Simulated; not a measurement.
## H_i (bond centre, by S) in MgS (F-43m), charge 0

How does the lattice of MgS (F-43m) respond to H_i (bond centre, by S) at charge 0, and which states lie at the filling edge? The model is a cell of 72 host atoms with 1 H put in.

Program: an electronic-structure code. Level of theory: plane-wave PAW DFT, PBEsol; relaxation and single points of a defect supercell. Results are calculated unless marked as measured.

## 1. The structure

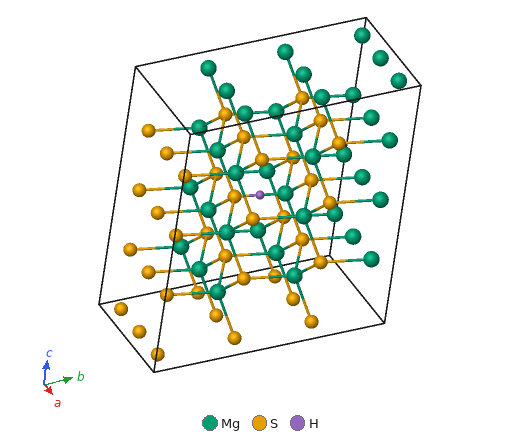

The starting structure, seen slightly off an axis (magnesium teal, sulfur orange, hydrogen purple). Bonds to atoms that aren't drawn are left out.

The cell holds 73 atoms: 36 Mg, 36 S and 1 H. Its edges and angles: a = 11.989 Å, b = 11.989 Å, c = 15.985 Å, α = 60.0°, β = 60.0°, γ = 60.0°. It derives from MgS (space group F-43m). Nearest the centre at fractional (0.375, 0.542, 0.531): H73 at 0.00 Å, Mg45 at 1.22 Å, S38 at 1.22 Å, S46 at 3.08 Å, S44 at 3.08 Å, S22 at 3.08 Å, Mg61 at 3.08 Å, Mg39 at 3.08 Å.

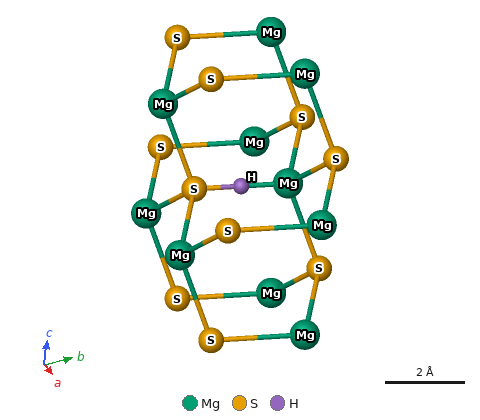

The atoms within 5 Å of the centre.

Screening for the image-charge correction: ε∞ = 4.14, ε0 = 6.69, computed on the host (DFPT, PBEsol).

The cell's shortest repeat is 12.0 Å.

Spin is on, and the cell's moment is fixed at 1 μB.

## 2. Relaxing the atoms, PBEsol

The atoms start from small random displacements. Forces are taken at the zone centre alone. The electron count is odd, so at least one spin is unpaired; this run locks the moment at 1 μB.

q0_M1.relax/input.yaml reads:

```yaml
crystal:
  lattice:
    - [0.0, 8.4772986, 8.4772986]
    - [8.4772986, 0.0, 8.4772986]
    - [11.3030648, 11.3030648, 0.0]
  atoms:
    - { symbol: Mg, position: [0.0, 0.0, 0.0] }
    - { symbol: S, position: [0.08333333, 0.08333333, 0.0625] }
    - { symbol: Mg, position: [0.0, 0.0, 0.25] }
    - { symbol: S, position: [0.08333333, 0.08333333, 0.3125] }
    - { symbol: Mg, position: [0.0, 0.0, 0.5] }
    - { symbol: S, position: [0.08333333, 0.08333333, 0.5625] }
    - { symbol: Mg, position: [0.0, 0.0, 0.75] }
    - { symbol: S, position: [0.08333333, 0.08333333, 0.8125] }
    - { symbol: Mg, position: [0.0, 0.33333333, 0.0] }
    - { symbol: S, position: [0.08333333, 0.41666667, 0.0625] }
    - { symbol: Mg, position: [0.0, 0.33333333, 0.25] }
    - { symbol: S, position: [0.08333333, 0.41666667, 0.3125] }
    - { symbol: Mg, position: [0.0, 0.33333333, 0.5] }
    - { symbol: S, position: [0.08333333, 0.41666667, 0.5625] }
    - { symbol: Mg, position: [0.0, 0.33333333, 0.75] }
    - { symbol: S, position: [0.08333333, 0.41666667, 0.8125] }
    - { symbol: Mg, position: [0.0, 0.66666667, 0.0] }
    - { symbol: S, position: [0.08333333, 0.75, 0.0625] }
    - { symbol: Mg, position: [0.0, 0.66666667, 0.25] }
    - { symbol: S, position: [0.08333333, 0.75, 0.3125] }
    - { symbol: Mg, position: [0.0, 0.66666667, 0.5] }
    - { symbol: S, position: [0.08333333, 0.75, 0.5625] }
    - { symbol: Mg, position: [0.0, 0.66666667, 0.75] }
    - { symbol: S, position: [0.08333333, 0.75, 0.8125] }
    - { symbol: Mg, position: [0.33333333, 0.0, 0.0] }
    - { symbol: S, position: [0.41666667, 0.08333333, 0.0625] }
    - { symbol: Mg, position: [0.33333333, 0.0, 0.25] }
    - { symbol: S, position: [0.41666667, 0.08333333, 0.3125] }
    - { symbol: Mg, position: [0.33333333, 0.0, 0.5] }
    - { symbol: S, position: [0.41666667, 0.08333333, 0.5625] }
    - { symbol: Mg, position: [0.33333333, 0.0, 0.75] }
    - { symbol: S, position: [0.41666667, 0.08333333, 0.8125] }
    - { symbol: Mg, position: [0.33333333, 0.33333333, 0.0] }
    - { symbol: S, position: [0.41666667, 0.41666667, 0.0625] }
    - { symbol: Mg, position: [0.33333333, 0.33333333, 0.25] }
    - { symbol: S, position: [0.41666667, 0.41666667, 0.3125] }
    - { symbol: Mg, position: [0.33333333, 0.33333333, 0.5] }
    - { symbol: S, position: [0.41666667, 0.41666667, 0.5625] }
    - { symbol: Mg, position: [0.33333333, 0.33333333, 0.75] }
    - { symbol: S, position: [0.41666667, 0.41666667, 0.8125] }
    - { symbol: Mg, position: [0.33333333, 0.66666667, 0.0] }
    - { symbol: S, position: [0.41666667, 0.75, 0.0625] }
    - { symbol: Mg, position: [0.33333333, 0.66666667, 0.25] }
    - { symbol: S, position: [0.41666667, 0.75, 0.3125] }
    - { symbol: Mg, position: [0.33333333, 0.66666667, 0.5] }
    - { symbol: S, position: [0.41666667, 0.75, 0.5625] }
    - { symbol: Mg, position: [0.33333333, 0.66666667, 0.75] }
    - { symbol: S, position: [0.41666667, 0.75, 0.8125] }
    - { symbol: Mg, position: [0.66666667, 0.0, 0.0] }
    - { symbol: S, position: [0.75, 0.08333333, 0.0625] }
    - { symbol: Mg, position: [0.66666667, 0.0, 0.25] }
    - { symbol: S, position: [0.75, 0.08333333, 0.3125] }
    - { symbol: Mg, position: [0.66666667, 0.0, 0.5] }
    - { symbol: S, position: [0.75, 0.08333333, 0.5625] }
    - { symbol: Mg, position: [0.66666667, 0.0, 0.75] }
    - { symbol: S, position: [0.75, 0.08333333, 0.8125] }
    - { symbol: Mg, position: [0.66666667, 0.33333333, 0.0] }
    - { symbol: S, position: [0.75, 0.41666667, 0.0625] }
    - { symbol: Mg, position: [0.66666667, 0.33333333, 0.25] }
    - { symbol: S, position: [0.75, 0.41666667, 0.3125] }
    - { symbol: Mg, position: [0.66666667, 0.33333333, 0.5] }
    - { symbol: S, position: [0.75, 0.41666667, 0.5625] }
    - { symbol: Mg, position: [0.66666667, 0.33333333, 0.75] }
    - { symbol: S, position: [0.75, 0.41666667, 0.8125] }
    - { symbol: Mg, position: [0.66666667, 0.66666667, 0.0] }
    - { symbol: S, position: [0.75, 0.75, 0.0625] }
    - { symbol: Mg, position: [0.66666667, 0.66666667, 0.25] }
    - { symbol: S, position: [0.75, 0.75, 0.3125] }
    - { symbol: Mg, position: [0.66666667, 0.66666667, 0.5] }
    - { symbol: S, position: [0.75, 0.75, 0.5625] }
    - { symbol: Mg, position: [0.66666667, 0.66666667, 0.75] }
    - { symbol: S, position: [0.75, 0.75, 0.8125] }
    - { symbol: H, position: [0.375, 0.541667, 0.53125] }
  host:
    repeats: [3, 3, 4]
    atoms:
      - { symbol: Mg, position: [0.0, 0.0, 0.0] }
      - { symbol: S, position: [0.25, 0.25, 0.25] }
basis:
  ecutwfc: 420
  xc_grid: 2
hamiltonian:
  xc: pbesol
kpoints:
  mp_grid: { grid: [1, 1, 1] }
magnetization:
  spin_polarized: true
  initial_magnetization: 1
  spin_locking: { lock_magnetization: hard }
scf:
  occupations: { method: fixed }
  max_iter: 60
output:
  forces: true
  charged_corrections:
    epsilon: 4.14
    static_epsilon: 6.69
    defect_position: [0.375, 0.541667, 0.53125]
relax:
  f_tol: 0.02
  max_steps: 80
  random_displacement: { seed: 4613 }
checkpoint:
  write: "../q0_M1.relax.run"
  compress: false
  write_wavefunctions: true
  write_every: 100000
```

The run is started by

```bash
> dft run input.yaml --threads 4 --pin off --max-ram 6594MiB --backend cpu --events-out ev --progress --plain --runs-dir out
```

Numbers of over 12 decimals in the logs are rounded to 6 here.

The log of the run:

```text
[... repeated set-up lines and file paths are left out, and long positions are rounded to six places ...]
Engine: dft, aarch64-unknown-linux-gnu
Pseudopotentials: kind: paw
Pseudopotential: Mg, paw, valence charge 10, recommended cutoff 420 eV (normal), Mg.paw
Pseudopotential: S, paw, valence charge 6, recommended cutoff 420 eV (normal), S.paw
Pseudopotential: H, paw, valence charge 1, recommended cutoff 420 eV (normal), H.paw
Functional definition: PBEsol
  exchange = pbesol_x
  correlation = pbesol_c
Crystal: 73 atoms, lattice volume = 1624.580 Å³
Basis set: ecut = 420 eV, 31637 PW (Γ), exchange–correlation on 162×162×216 points (8 copies of the dense FFT grid, shifted against one another)
Bands: 362, of which v1, the nominal top of the filled ones, is band 289 counted from 1 (288 counted from 0)
Symmetry: 1 space group operations
k-points: 1
Non-local potential: Mg, projectors of the file, l = 0: 3, l = 1: 2, l = 2: 1
Non-local potential: S, projectors of the file, l = 0: 2, l = 1: 2, l = 2: 2
Non-local potential: H, projectors of the file, l = 0: 2, l = 1: 1
PAW form: soft (Blöchl's): semilocal exchange-correlation on the pseudo side does not see the compensation charge
PAW frozen core: Mg, regenerated for the run's functional, and the local potential with it (the file was generated under x = pbe(κ = 0.804, μ = 0.219515), c = pbe(β = 0.066725))
PAW frozen core: S, regenerated for the run's functional, and the local potential with it (the file was generated under x = pbe(κ = 0.804, μ = 0.219515), c = pbe(β = 0.066725))
PAW one-centre angular grid: Mg, 110 points (default); XC on 64 Gauss nodes
PAW one-centre angular grid: S, 110 points (default); XC on 64 Gauss nodes
PAW one-centre angular grid: H, 110 points (default); XC on 64 Gauss nodes
Initial density: superposition of atomic densities (chi_scale 0.1, normalization cell, long waves kept (reshape's long-wave potential 0.04 eV rms))
Starting moments: Σ|m| = 1 μB on 73 of 73 sites
Initial wavefunctions: pseudopotential atomic-orbital guess
Functional: x = pbesol(κ = 0.804, μ = 0.123457), c = pbesol(β = 0.046)
SCF iter   1: F=—  HF=-100804.011920 eV  |F-HF|=—  |Δ(HF+E_count)|=         —  Δρ=1.93e-2 (↑1.78e-2 ↓1.93e-2)  dr2=2.29e1  dr2_m=1.43e-2  M=1.000 μB ∫|m|=1.000 μB  β_m=0.30  ethr=3.10e-3  ⟨swp⟩=5.0  Hψ=2172  notcnv=0  defer=132
preconditioner: auto → Resta (q_TF=auto, 2.296 Å⁻¹)  ε∞=3.5  [insulator: Δε(μ)=0.940 eV  Ē_g=9.914 eV  n_scr=338 (ndim 8)  ℏωp=15.6 eV  f_vac=0.000  ε∞_Penn≈3.5]
spin=Collinear: Resta preconditioning applied to the charge; magnetization (m = ρ↑ − ρ↓) channel mixes plain (no charge-response kernel on spin).
SCF iter   2: F=—  HF=-100800.569059 eV  |F-HF|=—  |Δ(HF+E_count)|=    3.44e0  Δρ=1.35e-2 (↑1.25e-2 ↓1.35e-2)  dr2=1.14e1  dr2_m=7.43e-3  M=1.000 μB ∫|m|=1.006 μB  β_m=0.63  ethr=3.10e-3  ⟨swp⟩=2.0  Hψ=780  notcnv=0  defer=140
SCF iter   3: F=—  HF=-100798.391170 eV  |F-HF|=—  |Δ(HF+E_count)|=    2.18e0  Δρ=2.20e-3 (↑2.20e-3 ↓1.95e-3)  dr2=3.83e-1  dr2_m=5.14e-3  M=1.000 μB ∫|m|=1.059 μB  β_m=0.78  ethr=1.97e-3  ⟨swp⟩=3.5  Hψ=993  notcnv=0  defer=142
SCF iter   4: F=—  HF=-100798.444519 eV  |F-HF|=—  |Δ(HF+E_count)|=   5.33e-2  Δρ=7.40e-4 (↑7.40e-4 ↓5.36e-4)  dr2=4.95e-2  dr2_m=9.82e-4  M=1.000 μB ∫|m|=1.075 μB  β_m=0.75  ethr=6.64e-5  ⟨swp⟩=4.0  Hψ=1286  notcnv=0  defer=143
SCF iter   5: F=—  HF=-100798.447393 eV  |F-HF|=—  |Δ(HF+E_count)|=   2.87e-3  Δρ=3.13e-4 (↑3.13e-4 ↓2.47e-4)  dr2=9.02e-3  dr2_m=9.67e-5  M=1.000 μB ∫|m|=1.080 μB  β_m=0.86  ethr=8.58e-6  ⟨swp⟩=4.0  Hψ=1239  notcnv=0  defer=143
SCF iter   6: F=—  HF=-100798.452127 eV  |F-HF|=—  |Δ(HF+E_count)|=   4.73e-3  Δρ=1.13e-4 (↑1.13e-4 ↓1.11e-4)  dr2=8.39e-4  dr2_m=2.09e-6  M=1.000 μB ∫|m|=1.081 μB  β_m=0.79  ethr=1.56e-6  ⟨swp⟩=3.0  Hψ=1259  notcnv=0  defer=143
SCF iter   7: F=—  HF=-100798.452499 eV  |F-HF|=—  |Δ(HF+E_count)|=   3.72e-4  Δρ=2.69e-5 (↑2.67e-5 ↓2.69e-5)  dr2=5.30e-5  dr2_m=1.23e-7  M=1.000 μB ∫|m|=1.082 μB  β_m=0.90  ethr=1.45e-7  ⟨swp⟩=2.0  Hψ=1256  notcnv=0  defer=143
SCF iter   8: F=-100798.452582 eV  HF=-100798.452579 eV  |F-HF|=2.43e-6  |Δ(HF+E_count)|=   8.01e-5  Δρ=6.09e-6 (↑6.09e-6 ↓5.12e-6)  dr2=2.38e-6  dr2_m=5.12e-8  M=1.000 μB ∫|m|=1.082 μB  ethr=1.73e-9  ⟨swp⟩=4.0  Hψ=2103  notcnv=0
SCF 1 converged in 8 iterations: F = -100798.452582 eV  dr2 = 2.38e-6
  greatest PAW one-centre occupation: 1.001 electrons in one spin orbital (limit 2), on the Mg atom at site 44 (counted from 0), in its partial waves of l = 1
relax step   1: F+E_penalty+E_count = -100798.45258168 eV  Δ(F+E_penalty+E_count) = +0.000e0 eV  max|allowed force component| = 6.973e0 eV/Å  Δτ_max = 0.0000 Å  (8 SCF iters, dr2 threshold 1.00e-5 eV, accepted)
[... the SCF cycles and remarks between the steps are left out from here to the last step ...]
relax step   2: F+E_penalty+E_count = -100800.95108886 eV  Δ(F+E_penalty+E_count) = -2.499e0 eV  max|allowed force component| = 3.901e0 eV/Å  Δτ_max = 0.1523 Å  (6 SCF iters, dr2 threshold 1.00e-4 eV, accepted)
relax step   3: F+E_penalty+E_count = -100802.34163107 eV  Δ(F+E_penalty+E_count) = -1.391e0 eV  max|allowed force component| = 1.193e0 eV/Å  Δτ_max = 0.1947 Å  (6 SCF iters, dr2 threshold 1.00e-4 eV, accepted)
relax step   4: F+E_penalty+E_count = -100802.68905898 eV  Δ(F+E_penalty+E_count) = -3.474e-1 eV  max|allowed force component| = 1.735e-1 eV/Å  Δτ_max = 0.1970 Å  (6 SCF iters, dr2 threshold 1.00e-4 eV, accepted)
relax step   5: F+E_penalty+E_count = -100802.71722547 eV  Δ(F+E_penalty+E_count) = -2.817e-2 eV  max|allowed force component| = 7.566e-2 eV/Å  Δτ_max = 0.0756 Å  (6 SCF iters, dr2 threshold 1.88e-6 eV, accepted)
relax step   6: F+E_penalty+E_count = -100802.72980478 eV  Δ(F+E_penalty+E_count) = -1.258e-2 eV  max|allowed force component| = 6.549e-2 eV/Å  Δτ_max = 0.1335 Å  (7 SCF iters, accepted)
relax step   7: F+E_penalty+E_count = -100802.73212113 eV  Δ(F+E_penalty+E_count) = -2.316e-3 eV  max|allowed force component| = 3.631e-2 eV/Å  Δτ_max = 0.0614 Å  (6 SCF iters, dr2 threshold 8.16e-7 eV, accepted)
relax step   8: F+E_penalty+E_count = -100802.73299907 eV  Δ(F+E_penalty+E_count) = -8.779e-4 eV  max|allowed force component| = 2.339e-2 eV/Å  Δτ_max = 0.0392 Å  (6 SCF iters, dr2 threshold 4.05e-7 eV, accepted)
SCF iter   1: F=—  HF=-100802.733551 eV  |F-HF|=—  |Δ(HF+E_count)|=         —  Δρ=2.70e-4 (↑2.70e-4 ↓1.48e-4)  dr2=2.89e-3  dr2_m=2.41e-4  M=1.000 μB ∫|m|=1.074 μB  β_m=0.30  ethr=3.30e-6  ⟨swp⟩=6.0  Hψ=1505  notcnv=0  defer=143
SCF iter   2: F=—  HF=-100802.733318 eV  |F-HF|=—  |Δ(HF+E_count)|=   2.32e-4  Δρ=1.82e-4 (↑1.82e-4 ↓1.07e-4)  dr2=1.22e-3  dr2_m=1.07e-4  M=1.000 μB ∫|m|=1.074 μB  β_m=0.59  ethr=5.01e-7  ⟨swp⟩=2.0  Hψ=991  notcnv=0  defer=141
SCF iter   3: F=—  HF=-100802.733236 eV  |F-HF|=—  |Δ(HF+E_count)|=   8.28e-5  Δρ=2.85e-5 (↑2.85e-5 ↓2.03e-5)  dr2=3.63e-5  dr2_m=2.05e-6  M=1.000 μB ∫|m|=1.073 μB  β_m=0.78  ethr=2.12e-7  ⟨swp⟩=2.5  Hψ=999  notcnv=0  defer=132
SCF iter   4: F=—  HF=-100802.733316 eV  |F-HF|=—  |Δ(HF+E_count)|=   8.04e-5  Δρ=6.40e-6 (↑6.40e-6 ↓3.72e-6)  dr2=3.54e-6  dr2_m=8.96e-8  M=1.000 μB ∫|m|=1.073 μB  β_m=0.82  ethr=6.30e-9  ⟨swp⟩=3.0  Hψ=889  notcnv=0  defer=132
SCF iter   5: F=—  HF=-100802.733316 eV  |F-HF|=—  |Δ(HF+E_count)|=   5.69e-9  Δρ=2.20e-6 (↑2.20e-6 ↓1.72e-6)  dr2=3.40e-7  dr2_m=1.32e-8  M=1.000 μB ∫|m|=1.073 μB  β_m=0.91  ethr=6.14e-10  ⟨swp⟩=3.0  Hψ=889  notcnv=0  defer=132
iter 6 did not close the SCF: its close was put off for a magnetic moment that had not settled (scf_convergence_deferred on its scf_iter line)
SCF iter   6: F=-100802.733316 eV  HF=-100802.733316 eV  |F-HF|=6.40e-9  |Δ(HF+E_count)|=   1.43e-7  Δρ=4.98e-7 (↑4.98e-7 ↓4.68e-7)  dr2=2.51e-8  dr2_m=5.90e-10  M=1.000 μB ∫|m|=1.073 μB  β_m=0.93  ethr=1.73e-11  ⟨swp⟩=4.0  Hψ=2046  notcnv=0
SCF iter   7: F=-100802.733316 eV  HF=-100802.733316 eV  |F-HF|=1.16e-9  |Δ(HF+E_count)|=   1.48e-8  Δρ=1.34e-7 (↑1.34e-7 ↓1.15e-7)  dr2=1.45e-9  dr2_m=4.39e-11  M=1.000 μB ∫|m|=1.073 μB  ethr=4.35e-12  ⟨swp⟩=1.0  Hψ=1813  notcnv=0
SCF 9 converged in 7 iterations: F = -100802.733316 eV  dr2 = 1.45e-9
relax step   9: F+E_penalty+E_count = -100802.73331629 eV  Δ(F+E_penalty+E_count) = -3.172e-4 eV  max|allowed force component| = 5.108e-3 eV/Å  Δτ_max = 0.0289 Å  (7 SCF iters, accepted)
NSCF: frozen V_eff on 1 k-points
the band table was solved once a step of the walk had ended and its energy, with any forces and stress, was formed, with the checks that follow a solve (3123 applications of the Hamiltonian). They found nothing against the state; [...]
SCF converged after 7 iterations
Stability checked in part: among states of this total moment the steps that led to this state did not find it unstable. No probe was made; neither looks for a lower state of another moment (fixed_total_moment; see scf.lower_state_search)
Magnetization: 1.0000 μB (289.0000 up, 288.0000 down)
Absolute magnetization: 1.0732 μB (∫|ρ↑−ρ↓|, with the PAW one-centre terms)
Spin contamination: 0.0019 ħ² per cell (⟨S²⟩ above its minimum at these occupations)
Per-site moments (μB) at R_I (Å): [(0.000427195, 1.008171), (0.00072471, 1.008377), (0.000507573, 1.008052), [... 70 left out ...]
Free energy (F): -100802.733316 eV
Harris-Foulkes:  -100802.733316 eV  (|F-HF|=1.16e-9)
Internal energy: -100802.733316 eV  (E = F + TS)
E sigma→0 (E₀):  -100802.733316 eV
Fermi energy:    5.969267 (↑ 5.969267, ↓ 3.142950) eV
--- Per-component energies (eV) ---
  E_band       = -13250.940016
  E_kinetic    = 6643.263374
  E_local      = -67802.122054  (includes V_loc(G=0)·N_el)
  E_nonlocal   = 4481.438048
  E_hartree    = 24549.646801
  E_xc         = -4532.988391
  E_vxc        = -4536.892318  (∫ρ·V_xc dr)
  E_paw        = -31153.657338  (= ΣΔE_a)
  E_vpaw       = -1135.919205  (= ΣTr[D̂ρ^β])
  E_aug_tail   = -0.001162  (compensation charges beyond the density's cutoff)
  E_ewald      = -32992.661811
  E_core_change = 4.349217  (= ΣΔE_core)
  E_smearing   = -0.000000  (= −TS)
  E_closure    = 0.000000  (closes the sum)
  Σ components = -100802.733316   (vs F -100802.733316, Δ=0.00e0)
--- Forces (eV/Å), atoms counted from 1 ---
  atom   1  Mg    -0.00018175     0.00036840    -0.00079500
  atom   2  S      0.00072198     0.00004032     0.00150672
  [... 19 atoms left out ...]
  atom  22  S      0.00171308     0.00053938     0.00148964
  [... 14 atoms left out ...]
  atom  37  Mg     0.00069767    -0.00112039     0.00277776
  atom  38  S      0.00004028     0.00340238     0.00114143
  atom  39  Mg    -0.00381798    -0.00316096     0.00130128
  [... 4 atoms left out ...]
  atom  44  S      0.00030273     0.00077551     0.00051394
  atom  45  Mg    -0.00094388    -0.00006916    -0.00208188
  atom  46  S      0.00074125     0.00136779     0.00019738
  [... 14 atoms left out ...]
  atom  61  Mg    -0.00116721    -0.00167194    -0.00294930
  [... 7 atoms left out ...]
  atom  69  Mg     0.00046126     0.00089827     0.00023166
  [... 3 atoms left out ...]
  atom  73  H      0.00510842    -0.00392479     0.00450471
  max |Σ_I F_I| component: 5.84e-6 eV/Å
--- Band table (eV) ---
  k-point 0 ↑: bands = ["-70.3088", "-70.3086", "-70.3054", "-70.3030", [... 354 left out ...] "10.8931", "10.8987", "10.9039", "10.9131"]
  k-point 0 ↓: bands = ["-70.3092", "-70.3084", "-70.3052", "-70.3033", [... 354 left out ...] "10.9047", "10.9073", "10.9187", "10.9218"]
--- Relaxed structure (9 steps of the walk, 9 accepted, 0 SCFs on fresh bases) ---
  F+E_penalty+E_count = -100802.73331629 eV   max|allowed force component| = 5.108e-3 eV/Å
  atoms:
    - { symbol: Mg, position: [0.000442, 0.001268, -1.8015097386492123e-5] }
    - { symbol: S, position: [0.082849, 0.083839, 0.063793] }
    [... 19 atoms left out ...]
    - { symbol: S, position: [0.077847, 0.756468, 0.562338] }
    [... 14 atoms left out ...]
    - { symbol: Mg, position: [0.332133, 0.321059, 0.500772] }
    - { symbol: S, position: [0.437804, 0.351829, 0.580724] }
    - { symbol: Mg, position: [0.332389, 0.317307, 0.764211] }
    [... 4 atoms left out ...]
    - { symbol: S, position: [0.417879, 0.764343, 0.301097] }
    - { symbol: Mg, position: [0.321878, 0.709336, 0.485295] }
    - { symbol: S, position: [0.417986, 0.756249, 0.560851] }
    [... 14 atoms left out ...]
    - { symbol: Mg, position: [0.680714, 0.322826, 0.499135] }
    [... 7 atoms left out ...]
    - { symbol: Mg, position: [0.667135, 0.668536, 0.498329] }
    [... 3 atoms left out ...]
    - { symbol: H, position: [0.384042, 0.509683, 0.539253] }
```

Run time: 3.3 min. Hardware: 4 threads of Arm Neoverse V2, shared host; peak memory 3.4 GiB.

(Continued in part 2 of 2.)

[Logs are printed without paths, hosts, clocks, repeated set-up lines and the standing remarks that a program may print on its own settings, such as how far it seeks lower states.]

[Hosts, paths, dates, database ids (printed as entryN), source tags and the programs' standing remarks are cut or masked in the printed files.]

[A defect's name tells the site on which it was built; relaxed atoms can leave that site.]

[For some hosts the program warned that the k-mesh of the response run may be too coarse for force constants and the static dielectric constant; such warnings are not shown here.]
